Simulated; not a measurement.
# GaSb₀.₃₄₄P₀.₆₅₆: bonds in an alloy

A zinc-blende alloy, GaSb₀.₃₄₄P₀.₆₅₆, in a cell of 64 atoms, relaxed to a mean lattice constant of 5.744 Å. Computed with PBE (a plane-wave cutoff of 420 eV and 2 × 2 × 2 k-points). The mixed sites were filled with the most evenly mixed of several hundred random fillings, and cell and atoms were relaxed.

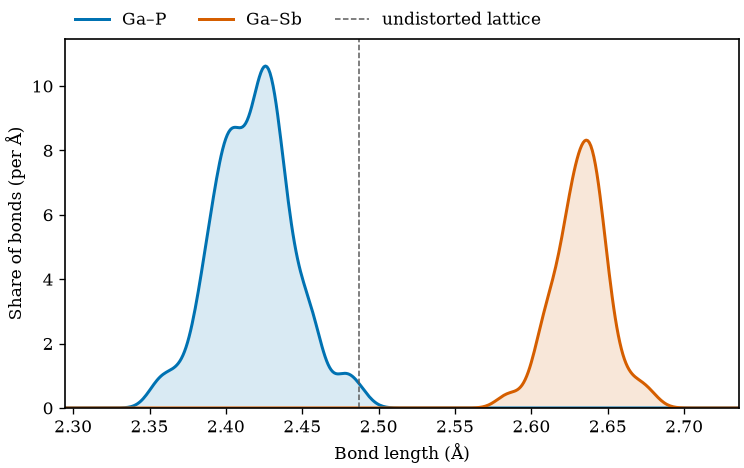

Ga–P bonds average 2.418 Å and Ga–Sb bonds 2.632 Å. On the undistorted lattice of this size all of them would measure 2.487 Å (dashed). X-ray diffraction sees that mean lattice; the bonds keep much of their own lengths by bending the angles. The curves are smoothed by 0.008 Å.

Run time: 3.9 min on 8 threads of Intel Xeon at 2.70GHz, shared host (cell relaxation, PBE, Ga32Sb11P21, 64 atoms, k-mesh 2×2×2, cutoff 420 eV).
